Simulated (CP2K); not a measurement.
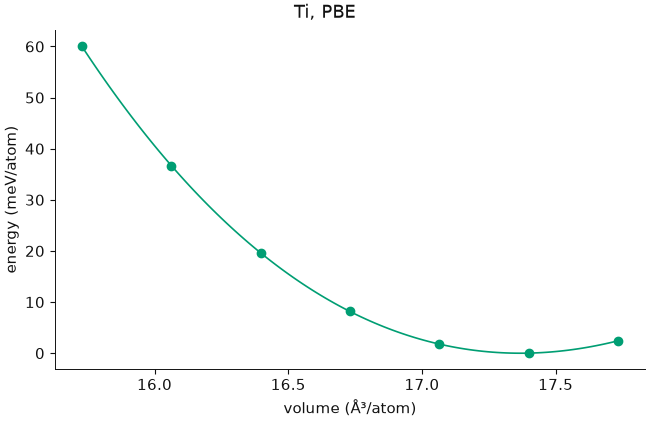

The picture above shows the energy against volume for Ti, space group Fm-3m (No. 225).

Structure:
```xyz
1
Lattice="2.8709 0.0000 0.0000 1.4354 2.4862 0.0000 1.4354 0.8287 2.3440" Properties=species:S:1:pos:R:3 pbc="T T T"
Ti    0.0000    0.0000    0.0000
```

Computed with CP2K 2026.2: DFT in Gaussian orbitals with a plane-wave density, no spin polarisation; energies at scaled volumes of the given cell, shape and fractions fixed, counted from the fit's minimum, third-order Birch-Murnaghan fit. Level: PBE.

- k mesh: 11×11×11
- occupations: Fermi–Dirac
- smearing width: 0.05 eV
- potentials: GTH PBE with UZH TZVP basis
- density cutoff: 6123 eV
- program settings: ngrids 4, basis sets Ti TZVP-MOLOPT-PBE-GTH-q12, cutoff ry 450 Ry, rel cutoff ry 60 Ry

From this curve and the settings, what does the calculation give for the pressure at the same points?

The pressure falls from 12.61 GPa at volume 15.73 Å³/atom to −2.14 GPa at 17.73 Å³/atom, and changes sign near 17.37 Å³/atom.

```json
{"volume (Å³/atom)": "15.73", "pressure (GPa)": "12.61"}
{"volume (Å³/atom)": "16.06", "pressure (GPa)": "9.57"}
{"volume (Å³/atom)": "16.40", "pressure (GPa)": "6.79"}
{"volume (Å³/atom)": "16.73", "pressure (GPa)": "4.25"}
{"volume (Å³/atom)": "17.07", "pressure (GPa)": "1.93"}
{"volume (Å³/atom)": "17.40", "pressure (GPa)": "-0.19"}
{"volume (Å³/atom)": "17.73", "pressure (GPa)": "-2.14"}
```

Cost: the PBE equation of state behind this took 8.9 min (wall time) on one thread of Arm Neoverse V1. The host was shared with other jobs, which can slow a run.
